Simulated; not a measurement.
**The (110) face of MoSi2 (12-atom slab): surface electronic structure**

Wanted: the bands by layer, the work function or ionisation potential, and valence spectra of the (110) face of MoSi2 (12-atom slab).

Main program and level: unnamed code; DFT, PBE, plane-wave PAW, default files, scalar-relativistic.

**1. Set-up**

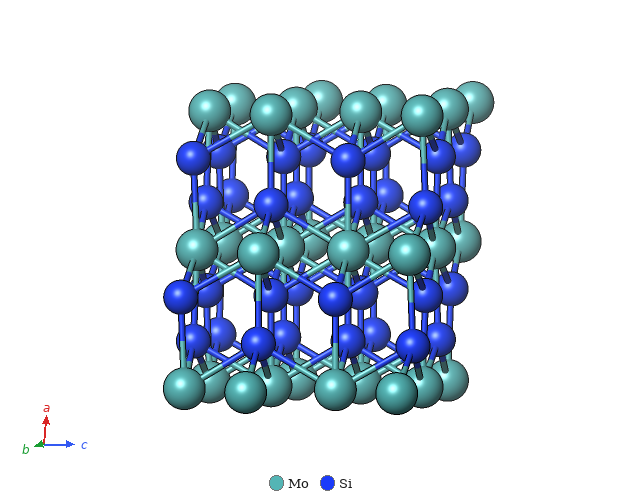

Start, viewed from the side, with the c axis across the page; molybdenum teal, silicon blue. 2×2×1 cells are drawn. Some periodic images of atoms are drawn too.

The cell holds 12 atoms: 4 Mo and 8 Si. Cell: a = 4.535 Å, b = 4.525 Å, c = 22.788 Å, α = 90.0°, β = 90.0°, γ = 119.9°. It derives from Si2Mo. How the cell was made: stoichiometric; both faces alike. Regions: L1, 3 atoms (2 Si and 1 Mo); L2, 3 atoms (1 Mo and 2 Si); L3, 3 atoms (1 Mo and 2 Si); rest, 3 atoms (1 Mo and 2 Si). Vacuum lies along c.

**2. Layer-resolved bands, DOS and potential**

The main run: bands along the zone's path, each state's share in the top and middle regions, the DOS and the planar potential.

File input.yaml:

```yaml
crystal:
  lattice:
    - [4.5352872291, 0.0, 0.0]
    - [-2.2578503814, 3.9220035256, 0.0]
    - [0.0, 0.0, 22.7882250994]
  atoms:
    - { symbol: Mo, position: [1.0, 1.0, 0.6450099879] }
    - { symbol: Si, position: [0.3255074365, 0.6627537183, 0.6495640494] }
    - { symbol: Si, position: [0.6744925635, 0.3372462817, 0.6495640494] }
    - { symbol: Mo, position: [1.0, 0.5, 0.549647168] }
    - { symbol: Si, position: [0.334, 0.167, 0.549647168] }
    - { symbol: Si, position: [0.666, 0.833, 0.549647168] }
    - { symbol: Mo, position: [1.0, 1.0, 0.450352832] }
    - { symbol: Si, position: [0.334, 0.667, 0.450352832] }
    - { symbol: Si, position: [0.666, 0.333, 0.450352832] }
    - { symbol: Mo, position: [1.0, 0.5, 0.3549900121] }
    - { symbol: Si, position: [0.3255074365, 0.1627537183, 0.3504359506] }
    - { symbol: Si, position: [0.6744925635, 0.8372462817, 0.3504359506] }
kpoints:
  mp_grid: { grid: [10, 10, 1] }
scf:
  occupations: { method: fermi_dirac, width: 0.05 }
  n_extra_bands: 11
hamiltonian:
  xc: pbe
  pseudopotentials: { kind: paw }
output:
  forces: true
  write_potential: true
  volumetric_format: []
  dos:
    projected: true
    de: 0.05
    e_range: [-30, 12]
    method: { smearing: { sigma: 0.15, scheme: gaussian } }
  eigenstates:
    kpoints:
      - [0.5, 0.0, 0.0]
      - [0.4375, 0.0, 0.0]
      - [0.375, 0.0, 0.0]
      - [0.3125, 0.0, 0.0]
      - [0.25, 0.0, 0.0]
      - [0.1875, 0.0, 0.0]
      # [... 22 more points ...]
      - [0.07142857, 0.07142857, 0.0]
      - [0.03571429, 0.03571429, 0.0]
    e_range: [-8.0, 4.0]
    unfold:
      supercell_matrix: [[1, 0, 0], [0, 1, 0], [0, 0, 1]]
      layers:
        axis: 3
        edges: [0.178661, 0.424345, 0.573809, 0.573909, 0.825093]
```

Command:

```bash
> dft run input.yaml --threads 8 --pin off --max-ram 23552MiB --backend cpu --events-out ev --progress --plain --runs-dir out
```

Numbers of over 12 decimals in the logs are rounded to 6 here.

The log of the run:

```text
scf.n_extra_bands = 11 over 44 filled bands (N_el = 88.0): the run solves 55 bands
Engine: dft, aarch64-unknown-linux-gnu
Pseudopotentials: kind: paw
Pseudopotential: Mo, paw, valence charge 14, recommended cutoff 420 eV (normal), Mo.paw
Pseudopotential: Si, paw, valence charge 4, recommended cutoff 420 eV (normal), Si.paw
Functional definition: PBE
  parameter kappa = 0.804
  parameter beta = 0.066725
  exchange = pbe_x(kappa = kappa, mu = beta*pi^2/3)
  correlation = pbe_c(beta = beta)
Crystal: 12 atoms, lattice volume = 405.344 Å³
Basis set: ecut = 420 eV, 7927 PW (Γ), exchange–correlation on 64×64×320 points (8 copies of the dense FFT grid, shifted against one another)
Bands: 55, of which v1, the nominal top of the filled ones, is band 44 counted from 1 (43 counted from 0)
Symmetry: 8 space group operations
Space group: Cmme (ITA 67), of the structure as read, at distance tolerance 7.4e-5 Å
k-points: 31 of 100
Non-local potential: Mo, projectors of the file, l = 0: 3, l = 1: 2, l = 2: 2, l = 3: 1
Non-local potential: Si, projectors of the file, l = 0: 2, l = 1: 2, l = 2: 2
PAW form: soft (Blöchl's): semilocal exchange-correlation on the pseudo side does not see the compensation charge
PAW one-centre angular grid: Mo, 590 points (default); XC on 64 Gauss nodes
PAW one-centre angular grid: Si, 110 points (default); XC on 64 Gauss nodes
Initial density: superposition of atomic densities (neutral atoms: chi_scale 0, normalization atom), corrected by the library's trained network
Initial wavefunctions: pseudopotential atomic-orbital guess
Functional: x = pbe(κ = 0.804, μ = 0.219515), c = pbe(β = 0.066725)
SCF iter   1: F=—  HF=-24911.835802 eV  |F-HF|=—  |Δ(HF+E_count)|=         —  Δρ=6.38e-3  dr2=1.40e0  ethr=1.77e-3  ⟨swp⟩=10.9  Hψ=9944  notcnv=0  defer=17
preconditioner: auto → LDOS  [metal: Δε(μ)=0.004 eV  Ē_g=6.347 eV  σ=0.050 eV  W_gap=0.02  n_scr=80 (ndim 8)  ℏωp=13.8 eV  f_vac=0.522  D(μ)=4.21/eV (n_scr^D=8)  β→1.0]
SCF iter   2: F=—  HF=-24911.867575 eV  |F-HF|=—  |Δ(HF+E_count)|=   3.18e-2  Δρ=7.44e-3  dr2=2.63e0  ethr=1.59e-3  ⟨swp⟩=3.7  Hψ=3070  notcnv=0  defer=50
SCF iter   3: F=—  HF=-24911.701325 eV  |F-HF|=—  |Δ(HF+E_count)|=   1.66e-1  Δρ=1.18e-3  dr2=7.56e-3  ethr=1.59e-3  ⟨swp⟩=2.6  Hψ=2542  notcnv=0  defer=51
SCF iter   4: F=—  HF=-24911.706854 eV  |F-HF|=—  |Δ(HF+E_count)|=   5.53e-3  Δρ=7.51e-4  dr2=6.28e-3  ethr=8.59e-6  ⟨swp⟩=3.8  Hψ=4190  notcnv=0  defer=48
SCF iter   5: F=—  HF=-24911.705705 eV  |F-HF|=—  |Δ(HF+E_count)|=   1.15e-3  Δρ=1.79e-4  dr2=1.82e-4  ethr=7.14e-6  ⟨swp⟩=2.0  Hψ=2340  notcnv=0  defer=48
SCF iter   6: F=—  HF=-24911.705758 eV  |F-HF|=—  |Δ(HF+E_count)|=   5.35e-5  Δρ=6.42e-5  dr2=5.43e-5  ethr=2.07e-7  ⟨swp⟩=3.0  Hψ=3299  notcnv=0  defer=48
SCF iter   7: F=—  HF=-24911.706058 eV  |F-HF|=—  |Δ(HF+E_count)|=   3.00e-4  Δρ=2.04e-5  dr2=4.19e-6  ethr=6.17e-8  ⟨swp⟩=2.4  Hψ=2404  notcnv=0  defer=48
SCF iter   8: F=—  HF=-24911.706060 eV  |F-HF|=—  |Δ(HF+E_count)|=   1.75e-6  Δρ=1.12e-5  dr2=2.27e-6  ethr=4.76e-9  ⟨swp⟩=3.0  Hψ=3504  notcnv=0  defer=48
SCF iter   9: F=—  HF=-24911.706059 eV  |F-HF|=—  |Δ(HF+E_count)|=   2.72e-7  Δρ=3.43e-6  dr2=3.60e-7  ethr=2.58e-9  ⟨swp⟩=2.1  Hψ=2351  notcnv=0  defer=48
SCF iter  10: F=-24911.706059 eV  HF=-24911.706059 eV  |F-HF|=3.93e-9  |Δ(HF+E_count)|=   3.06e-8  Δρ=1.15e-6  dr2=9.37e-9  ethr=1.14e-10  ⟨swp⟩=25.3  Hψ=15824  notcnv=0
SCF 1 converged in 10 iterations: F = -24911.706059 eV  dr2 = 9.37e-9
  greatest PAW one-centre occupation: 0.998 electrons in one spin orbital (limit 2), on the Mo atom at site 9 (counted from 0), in its partial waves of l = 0
NSCF: frozen V_eff on 30 k-points
SCF converged after 10 iterations
Free energy (F): -24911.706059 eV
Harris-Foulkes:  -24911.706059 eV  (|F-HF|=3.93e-9)
Internal energy: -24911.663186 eV  (E = F + TS)
E sigma→0 (E₀):  -24911.684623 eV
Entropy (-TS):   -0.042873 eV (-3.573 meV/atom)
Fermi energy:    3.779421 eV
--- Per-component energies (eV) ---
  E_band       = -1221.509303
  E_kinetic    = 2112.818342
  E_local      = -61094.226440  (includes V_loc(G=0)·N_el)
  E_nonlocal   = 772.787447
  E_hartree    = 29443.624722
  E_xc         = -1185.590094
  E_vxc        = -1303.948537  (∫ρ·V_xc dr)
  E_paw        = -16907.261991  (= ΣΔE_a)
  E_vpaw       = -596.171540  (= ΣTr[D̂ρ^β])
  E_aug_tail   = 0.000174  (compensation charges beyond the density's cutoff)
  E_ewald      = 21946.184654
  E_smearing   = -0.042873  (= −TS)
  E_closure    = 0.000000  (closes the sum)
  Σ components = -24911.706059   (vs F -24911.706059, Δ=0.00e0)
--- Forces (eV/Å), atoms counted from 1 ---
  atom   1  Mo     0.00000000     0.00000000     0.01228298
  atom   2  Si     0.03126896     0.01800117    -0.00274762
  atom   3  Si    -0.03126896    -0.01800117    -0.00274762
  atom   4  Mo     0.00000000     0.00000000    -0.36336075
  atom   5  Si    -0.24244158    -0.13957071     0.32914738
  atom   6  Si     0.24244158     0.13957071     0.32914738
  atom   7  Mo    -0.00000000    -0.00000000     0.36336075
  atom   8  Si    -0.24244158    -0.13957071    -0.32914738
  atom   9  Si     0.24244158     0.13957071    -0.32914738
  atom  10  Mo    -0.00000000    -0.00000000    -0.01228298
  atom  11  Si     0.03126896     0.01800117     0.00274762
  atom  12  Si    -0.03126896    -0.01800117     0.00274762
  max |Σ_I F_I| component: 1.39e-17 eV/Å
--- Band table (eV; the first three rows and the last of 31) ---
  k-point 0: bands = [... 40 lower, 2.9285, 4.0144, 4.1598, 4.2044, 4.2672, 4.3016, 4.4846, 4.5300, ... 7 higher]
  k-point 1: bands = [... 40 lower, 2.9762, 3.7881, 3.9430, 4.0502, 4.1123, 4.1658, 4.3115, 4.3783, ... 7 higher]
  k-point 2: bands = [... 40 lower, 2.8831, 3.1477, 3.6307, 3.7483, 3.8451, 3.9407, 4.1580, 4.4508, ... 7 higher]
  k-point 30: bands = [... 40 lower, 3.2158, 3.2404, 3.2919, 3.5420, 3.6031, 4.0369, 4.5828, 4.9959, ... 7 higher]
```

Elapsed: 16 s, on 8 threads of Arm Neoverse V1, shared host; peak memory 1.7 GiB.

Reading the cycles: dr2 is the Hartree energy of the density residual (eV), the measure of convergence; HF is the Harris–Foulkes estimate of the energy, which meets the free energy F at convergence.

This step gave:

```yaml
free_energy: -24911.7061 eV
energy_at_zero_smearing: -24911.6846 eV
smearing_term_ts: 0.04287 eV
fermi_energy: 3.779 eV
symmetry_operations: 8
zero_of_energy: Fermi level
share_of_occupied_states_in_no_projected_shell: 0.0155 of the occupied states in the window
dos_at_the_fermi_level: 5.216 states/eV/cell
work_function_upper_face: 4.190 eV
work_function_lower_face: 4.190 eV
```

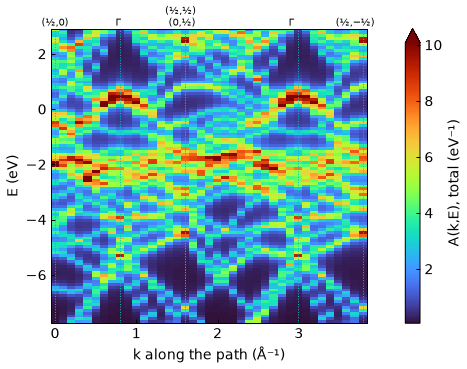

A(k,E), total over k along the path and E. Zero: Fermi level.

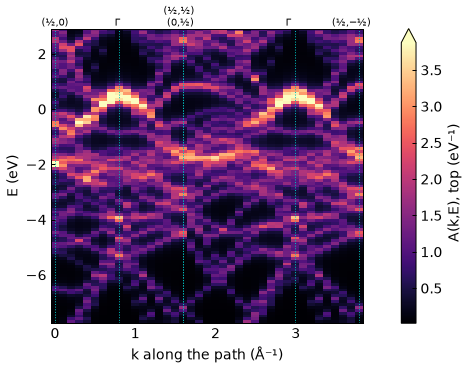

A(k,E), top over k along the path and E. Zero: Fermi level.

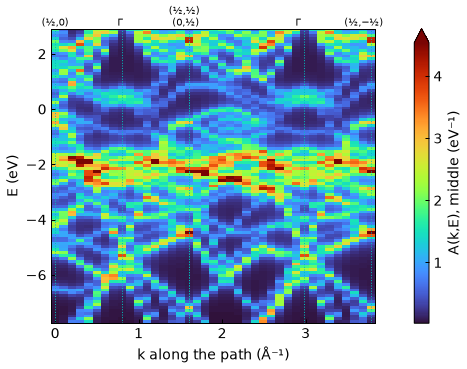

A(k,E), middle over k along the path and E. Zero: Fermi level.

Peaks of A(k,E) at the labelled points: for each region the eleven nearest the zero at most, each over 6 % of that point's highest, and the highest may be left out; weight and spread sum the levels within three half widths or 0.3 eV, so near peaks share levels. Peaks of the spectral function, the first 40 of 153 rows:

| point | weight on | E (eV) | A (1/eV) | weight near the peak | rms spread of levels (eV) |
| --- | --- | --- | --- | --- | --- |
| (½,0) | total | -2 | 11.63 | 5 | 0.099 |
| (½,0) | total | -1.24 | 4.954 | 2 | 0.081 |
| (½,0) | total | -1.12 | 4.878 | 2 | 0.081 |
| (½,0) | total | -0.54 | 9.631 | 3 | 0.032 |
| (½,0) | total | -0.22 | 7.065 | 3 | 0.135 |
| (½,0) | total | 0.26 | 3.906 | 1 | 0 |
| (½,0) | total | 0.8 | 3.773 | 1 | 0 |
| (½,0) | total | 1.22 | 3.969 | 1 | 0 |
| (½,0) | total | 1.56 | 4.397 | 2 | 0.102 |
| (½,0) | total | 1.74 | 4.361 | 2 | 0.102 |
| (½,0) | total | 2.2 | 4.356 | 2 | 0.119 |
| (½,0) | top | -2 | 4.343 | 1.808 | 0.091 |
| (½,0) | top | -1.24 | 1.697 | 0.723 | 0.081 |
| (½,0) | top | -1.1 | 1.786 | 0.723 | 0.081 |
| (½,0) | top | -0.54 | 3.332 | 1.031 | 0.028 |
| (½,0) | top | -0.2 | 1.884 | 0.73 | 0.133 |
| (½,0) | top | 0.26 | 0.853 | 0.2 | 0 |
| (½,0) | top | 0.8 | 1.177 | 0.317 | 0 |
| (½,0) | top | 1.22 | 1.14 | 0.281 | 0 |
| (½,0) | top | 1.56 | 1.355 | 0.651 | 0.102 |
| (½,0) | top | 1.74 | 1.465 | 0.651 | 0.102 |
| (½,0) | top | 2.2 | 1.23 | 0.541 | 0.119 |
| (½,0) | middle | -2.02 | 3.008 | 1.398 | 0.117 |
| (½,0) | middle | -1.78 | 2.564 | 1.552 | 0.149 |
| (½,0) | middle | -1.66 | 2.537 | 1.097 | 0.103 |
| (½,0) | middle | -1.26 | 1.575 | 0.558 | 0.08 |
| (½,0) | middle | -0.5 | 3.191 | 1.535 | 0.137 |
| (½,0) | middle | -0.22 | 3.363 | 1.557 | 0.135 |
| (½,0) | middle | 0.26 | 2.22 | 0.606 | 0 |
| (½,0) | middle | 0.8 | 1.431 | 0.369 | 0 |
| (½,0) | middle | 1.22 | 1.704 | 0.441 | 0 |
| (½,0) | middle | 1.54 | 1.699 | 0.704 | 0.101 |
| (½,0) | middle | 1.74 | 1.445 | 0.704 | 0.101 |
| Γ | total | -3.34 | 3.783 | 1 | 0 |
| Γ | total | -2.78 | 4.767 | 2 | 0.084 |
| Γ | total | -2.64 | 5.124 | 3 | 0.161 |
| Γ | total | -2.4 | 5.158 | 4 | 0.197 |
| Γ | total | -2.16 | 7.629 | 3 | 0.117 |
| Γ | total | -1.82 | 6.815 | 2 | 0.03 |
| Γ | total | -1.44 | 4.017 | 1 | 0 |

The DOS has structure finer than the step of the table below, so its rows give means over 1 eV, whole bins alone (the curve runs from -14.6 to 2.58 eV). Peaks (eV: height): total -8.7: 4.49, -1.7: 15.2, -0.5: 8.15, 2.4: 9.62; Mo 4d -1.7: 8.12, -0.5: 5.80, 2.4: 5.38; Si 3p -8.1: 1.21, -5.1: 3.75, -1.8: 6.03, 2.4: 2.61; Si 3s -11.0: 1.20, -8.7: 2.32, -8.1: 2.01, -7.1: 1.10; Mo 5s -12.4: 0.304, -11.5: 0.422, -10.9: 0.313, 0.8: 0.332.

* holds the states left over by the projection beside any projected weight of its own. Table of DOS by E, zero at the Fermi level; means over each step; values in states/eV/cell:

| E (eV) | total | Mo 4d | Si 3p | Si 3s | Mo 5s | Mo 5p* |
| --- | --- | --- | --- | --- | --- | --- |
| -14 | 0 | 0 | 0 | 0 | 0 | 0 |
| -13 | 0.190 | 0.00141 | 0.0158 | 0.0952 | 0.0763 | 8.6e-4 |
| -12 | 0.910 | 0.0148 | 0.160 | 0.469 | 0.256 | 0.0104 |
| -11 | 1.71 | 0.0670 | 0.441 | 0.906 | 0.262 | 0.0311 |
| -10 | 2.27 | 0.201 | 0.654 | 1.19 | 0.176 | 0.0443 |
| -9 | 3.45 | 0.595 | 0.893 | 1.77 | 0.135 | 0.0595 |
| -8 | 3.46 | 0.696 | 1.06 | 1.56 | 0.0946 | 0.0587 |
| -7 | 2.47 | 0.622 | 0.796 | 0.972 | 0.0423 | 0.0330 |
| -6 | 2.25 | 0.589 | 1.08 | 0.466 | 0.0845 | 0.0274 |
| -5 | 4.71 | 1.19 | 2.91 | 0.375 | 0.155 | 0.0783 |
| -4 | 4.72 | 1.47 | 2.55 | 0.464 | 0.144 | 0.101 |
| -3 | 7.29 | 3.65 | 2.73 | 0.536 | 0.187 | 0.180 |
| -2 | 12.7 | 6.99 | 4.81 | 0.464 | 0.114 | 0.355 |
| -1 | 6.47 | 4.26 | 1.79 | 0.182 | 0.0487 | 0.196 |
| 0 | 6.19 | 3.81 | 1.65 | 0.326 | 0.166 | 0.238 |
| 1 | 4.44 | 2.16 | 1.26 | 0.646 | 0.165 | 0.207 |
| 2 | 6.06 | 3.19 | 1.75 | 0.756 | 0.0863 | 0.269 |

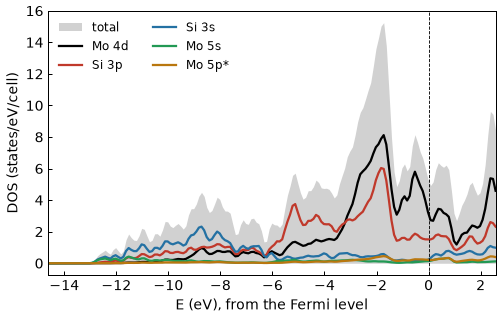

DOS, plotted against E.

This run's widths, added to any smearing of the DOS itself: Gaussian 0.15 eV, Lorentzian 0.2 eV plus 0.03 an eV of depth. Table of intensity by binding energy, zero at the Fermi level; values in % of the maximum within 13 eV:

| binding energy (eV) | 21.2 eV | 40.8 eV | 60 eV | 1486.7 eV | 5950 eV |
| --- | --- | --- | --- | --- | --- |
| 0 | 30.4 | 31.0 | 28.1 | 29.4 | 29.5 |
| 2 | 96.6 | 95.4 | 95.3 | 96.8 | 96.9 |
| 4 | 23.5 | 25.4 | 34.1 | 28.4 | 36.2 |
| 6 | 10.6 | 11.7 | 17.2 | 15.4 | 24.2 |
| 8 | 10.8 | 13.2 | 22.7 | 23.3 | 47.7 |
| 10 | 3.99 | 5.95 | 13.6 | 14.1 | 35.0 |
| 12 | - | 1.53 | 4.35 | 5.25 | 16.2 |
| 14 | - | 0.272 | 0.531 | 0.584 | 1.46 |

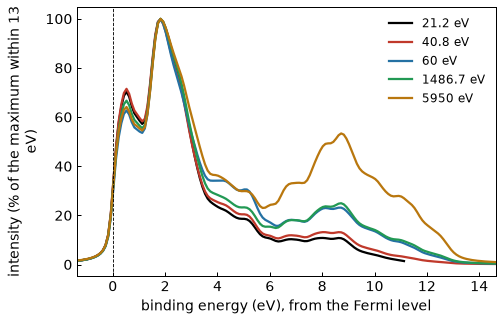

Intensity, plotted against binding energy.

Maxima picked by a test of local sharpness, so broad peaks and shoulders can be missing; peaks within 0.45 eV of a curve's cut are left out. Valence peaks, by row:

| photon energy (eV) | binding energy (eV) | height (% of the maximum within 13 eV) | main shell | its share (%) |
| --- | --- | --- | --- | --- |
| 21.2 | 6.8 | 10.32 | Mo 4d | 92.76 |
| 21.2 | 1.8 | 100 | Mo 4d | 97.67 |
| 21.2 | 0.5 | 70.36 | Mo 4d | 98.79 |
| 40.8 | 6.8 | 11.92 | Mo 4d | 76.35 |
| 40.8 | 1.8 | 100 | Mo 4d | 93.05 |
| 40.8 | 0.5 | 71.54 | Mo 4d | 96.31 |
| 60 | 8.7 | 23.2 | Si 3s | 47.93 |
| 60 | 8.15 | 23.02 | Si 3s | 44.63 |
| 60 | 6.8 | 18.2 | Mo 4d | 36.91 |
| 60 | 5.1 | 30.64 | Si 3p | 52.31 |
| 60 | 1.8 | 100 | Mo 4d | 68.68 |
| 60 | 0.5 | 62.74 | Mo 4d | 81.05 |
| 1487 | 8.7 | 24.98 | Si 3s | 57.42 |
| 1487 | 6.85 | 18.1 | Mo 4d | 47.92 |
| 1487 | 1.8 | 100 | Mo 4d | 88.58 |
| 1487 | 0.5 | 66.74 | Mo 4d | 93.68 |
| 5950 | 8.75 | 53.39 | Si 3s | 77.94 |
| 5950 | 1.85 | 100 | Mo 4d | 79.36 |
| 5950 | 0.5 | 64.2 | Mo 4d | 87.11 |

The planar mean, electrostatic potential oscillates, so the rows of the table below give means over windows of 1 Å about each position, cut where the curve ends. Its maxima inside the range that stand out by 2 % of the span (Å: eV): 9.1: -1.51, 11.4: -1.35, 13.7: -1.51. Its minima: 8.0: -21.4, 10.3: -21.9, 12.5: -21.9, 14.8: -21.4.

From the Fermi level. The planar mean, electrostatic potential by z; means over each step:

| z (Å) | planar mean, electrostatic potential (eV) |
| --- | --- |
| 0 | 4.19 |
| 1 | 4.19 |
| 2 | 4.19 |
| 3 | 4.19 |
| 4 | 4.19 |
| 5 | 4.15 |
| 6 | 3.71 |
| 7 | -1.94 |
| 8 | -18.1 |
| 9 | -4.83 |
| 10 | -16.5 |
| 11 | -7.87 |
| 12 | -11.9 |
| 13 | -12.9 |
| 14 | -7.46 |
| 15 | -16.6 |
| 16 | 0.607 |
| 17 | 3.91 |
| 18 | 4.17 |
| 19 | 4.19 |
| 20 | 4.19 |
| 21 | 4.19 |
| 22 | 4.19 |

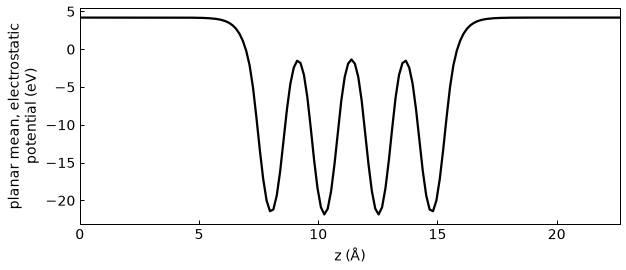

Planar mean, electrostatic potential against z.

Shapes are the site's partial DOS without matrix elements, which overweights lines from ligand s bands. The intensity by emission energy less the core level's binding energy, zero at the Fermi level; read off at these points; values in % of the unpolarised maximum:

| emission energy less the core level's binding energy (eV) | Mo L-beta2 | Si K-beta | Si K-beta, E along x | Si K-beta, E along y | Si K-beta, E along z | Si L2,3 |
| --- | --- | --- | --- | --- | --- | --- |
| -14 | 1.78 | 1.04 | 1.07 | 1.06 | 0.975 | 1.49 |
| -13 | 2.38 | 2.06 | 2.05 | 2.04 | 2.07 | 6.93 |
| -12 | 3.45 | 5.37 | 5.41 | 5.50 | 5.20 | 25.4 |
| -11 | 5.37 | 11.1 | 11.0 | 11.6 | 10.6 | 49.4 |
| -10 | 8.64 | 16.1 | 14.9 | 17.3 | 16.1 | 65.4 |
| -9 | 13.3 | 21.5 | 24.0 | 22.8 | 17.6 | 94.3 |
| -8 | 17.0 | 24.8 | 33.2 | 25.8 | 15.3 | 86.7 |
| -7 | 19.5 | 23.2 | 30.9 | 25.6 | 13.1 | 55.0 |
| -6 | 24.2 | 33.3 | 41.1 | 37.3 | 21.5 | 28.5 |
| -5 | 33.6 | 62.9 | 66.7 | 65.5 | 56.6 | 21.2 |
| -4 | 48.5 | 62.1 | 57.7 | 58.7 | 69.9 | 27.7 |
| -3 | 76.6 | 68.8 | 63.7 | 68.1 | 74.4 | 30.6 |
| -2 | 99.7 | 99.4 | 93.2 | 95.9 | 109 | 26.7 |
| -1 | 86.2 | 50.5 | 47.1 | 47.9 | 56.2 | 11.2 |
| 0 | 53.5 | 23.1 | 22.8 | 22.1 | 21.8 | 5.81 |
| 1 | 22.7 | 4.36 | 4.22 | 4.21 | 4.41 | 0.329 |

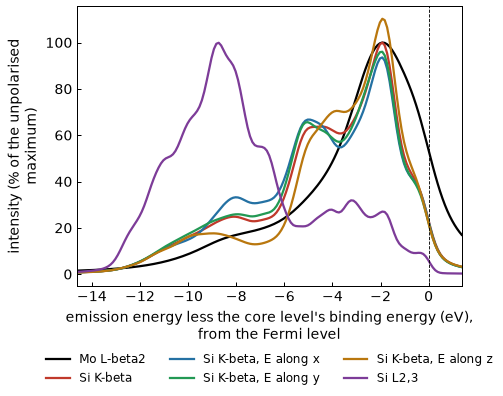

Intensity, plotted against emission energy less the core level's binding energy.

Window up to 2.6 eV. Shell moments, by row:

| element | shell | occupied states an atom | centre of occupied part (eV) | rms width of occupied part (eV) | centre up to the window's top (eV) | rms width up to the window's top (eV) |
| --- | --- | --- | --- | --- | --- | --- |
| Mo | 5s | 0.4572 | -7.476 | 3.854 | -5.995 | 4.772 |
| Mo | 5p* | 0.3235 | -3.522 | 2.995 | -1.832 | 3.422 |
| Mo | 4d | 5.656 | -2.768 | 2.268 | -1.695 | 2.721 |
| Si | 3s | 1.192 | -7.665 | 2.915 | -6.198 | 4.304 |
| Si | 3p | 2.588 | -4.172 | 2.776 | -3.213 | 3.311 |

(Continued in part 2 of 2.)

[Logs are printed without paths, hosts, clocks, repeated set-up lines and the standing remarks that a program may print on its own settings, such as how far it seeks lower states.]

[Hosts, paths, dates, database ids (printed as entryN), source tags and the programs' standing remarks are cut or masked in the printed files.]

[Maps of the electrostatic potential energy from the program leave out the sawtooth potential of an applied field or a dipole correction, so their vacuum need not be flat; work functions include it.]
